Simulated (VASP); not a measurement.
# SrTiO₃: projected density of states

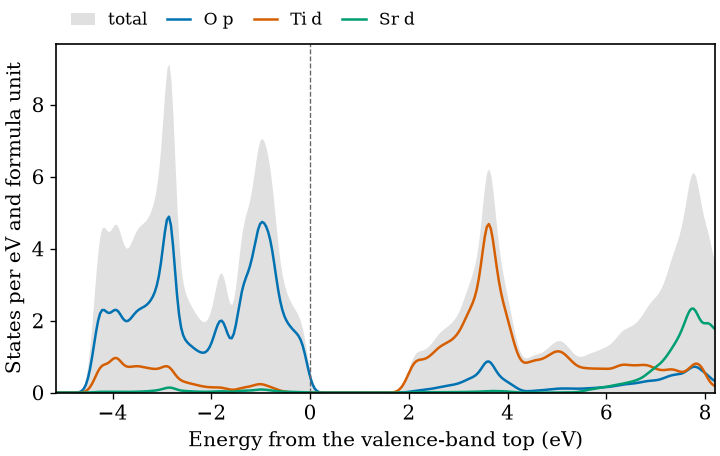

Tausonite (SrTiO₃) in the cubic space group Pm3̄m, a = 3.941 Å. Computed with PBE in VASP (10 × 10 × 10 k-points). The curves are smoothed (Gaussian, σ = 0.1 eV). Projections count the spheres around the atoms, so they don't add up to the total; percentages are shares of the projected part. Zero is the top of the valence band.

The uppermost 1 eV of the filled states is nearly all O p (95 %). Above the gap of 1.8 eV, the first 1.5 eV of empty states are mainly Ti d (88 %) with O p (11 %). The highest peak of filled states in the plot, at about −2.9 eV, is mostly O p (78 %) with Ti d (13 %).

PBE as a rule gives too small a gap. The cell's volume is 3 % above the measured one.

Cost of the run (VASP, SCF and DOS, PBE, SrTiO3, 5 atoms, k-mesh 10×10×10, cutoff 520 eV): 15 s of wall time on 4 MPI ranks of Intel Xeon 6975P-C (Granite Rapids), shared host.
